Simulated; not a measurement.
# Single-point calculation of C₂H₄Si₂

C₂H₄Si₂, computed with RHF-CCSD(T), frozen core/def2-TZVPP.

The geometry comes from this level: PBE0-D4/def2-TZVP.

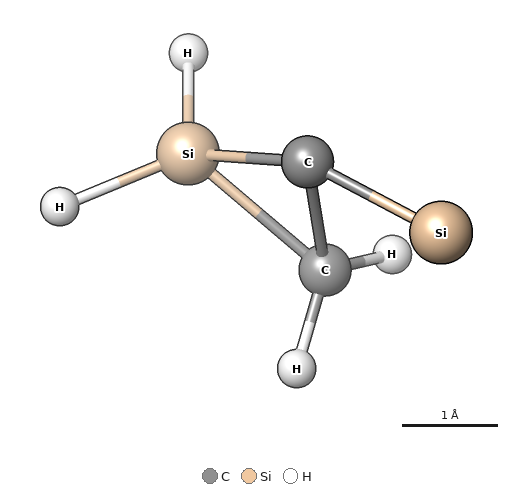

Figure 1. The structure as given in the input (ball-and-stick view, seen at a tilt).

### Key numbers

```tsv
quantity	value
outcome	converged
total energy	−17863.1767 eV
mean-field energy	−17846.4228 eV
CCSD correlation	−15.8689 eV
(T) correction	−0.8850 eV
T1 diagnostic	0.016
SCF solution under orbital rotations	stable
hardware	2 threads of Arm Neoverse V2, 23 GiB of memory available, shared host
wall time	24 s (CPU time 46 s)
peak memory	1.6 GiB
```

### The input
```yaml
crystal:
  periodic: [false, false, false]
  atoms:
    - {symbol: C, position_ang: [-0.499473, -0.529113, -0.269977]}
    - {symbol: C, position_ang: [1.081718, -0.542296, 0.350077]}
    - {symbol: Si, position_ang: [0.360653, 1.062239, 0.289465]}
    - {symbol: Si, position_ang: [0.918417, -2.192555, 0.056516]}
    - {symbol: H, position_ang: [0.726957, 2.032770, -0.766657]}
    - {symbol: H, position_ang: [-0.167566, 1.716693, 1.507734]}
    - {symbol: H, position_ang: [-1.348152, -0.814187, 0.348680]}
    - {symbol: H, position_ang: [-0.683449, -0.579321, -1.341374]}
basis:
  gaussian: {orbitals: def2-TZVPP}
correlation: {method: ccsd_t}
```

Command:
```bash
dft run in.yaml --threads 2 --pin off --events-out ev --progress --plain --max-ram 4352MiB
```

### Log
```
Functional definition: HF
  name "HF"
  cite "Fock, Z. Phys. 61, 126 (1930) doi:10.1007/BF01340294"
  parent pbe
  exchange = exact_x
  correlation = 0
1179 factors; integrals over basis functions are off by at most 9.0e-4 eV
mean field evaluation 1: about -17841.9614 eV, gradient 3.8e1 eV
mean field evaluation 2: about -17842.2545 eV, gradient 3.8e1 eV
mean field evaluation 4: about -17846.3296 eV, gradient 4.4e0 eV
mean field evaluation 8: about -17846.4221 eV, gradient 3.4e-1 eV
mean field evaluation 16: about -17846.4228 eV, gradient 1.5e-6 eV
mean field -17846.42281105 eV, -655.8439415664 hartree, gradient 1.5e-6 eV, S^2 0.000000; 0 other end points of the search recorded, 0 dependent functions left out
12 core orbitals not correlated: weight in the atoms' cores, before any rotation towards them, 1.000 or more for the frozen orbitals, at most 0.000 for the correlated occupied ones
reference -17846.42281105 eV, -655.8439415664 hartree; 10, 10 occupied and 180, 180 virtual orbitals, 1179 factors
second order -15.00948030 eV of doubles, -0.00000000 eV of singles
cycle   1  -15.26969529 eV  change   -2.6e-1 eV  update   1.1e-1
cycle   2  -15.77077804 eV  change   -5.0e-1 eV  update   3.5e-2
cycle   3  -15.87946353 eV  change   -1.1e-1 eV  update   1.8e-2
cycle   4  -15.86821467 eV  change    1.1e-2 eV  update   5.5e-3
cycle   5  -15.86860781 eV  change   -3.9e-4 eV  update   3.3e-3
cycle   6  -15.86898940 eV  change   -3.8e-4 eV  update   1.3e-3
cycle   7  -15.86864710 eV  change    3.4e-4 eV  update   4.7e-4
cycle   8  -15.86888267 eV  change   -2.4e-4 eV  update   1.7e-4
cycle   9  -15.86890937 eV  change   -2.7e-5 eV  update   5.8e-5
cycle  10  -15.86887214 eV  change    3.7e-5 eV  update   2.3e-5
cycle  11  -15.86888870 eV  change   -1.7e-5 eV  update   9.3e-6
```

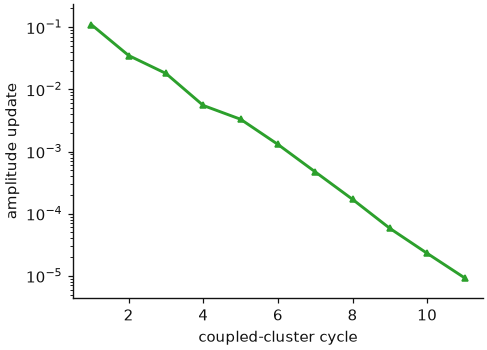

Figure 2. Convergence of the coupled-cluster equations: amplitude update against the coupled-cluster cycle. The residual falls at every step.

```
perturbative correction -0.88498011 eV, -0.0325224193 hartree
Total energy: -17863.17667987 eV, -656.4596348891 hartree
```
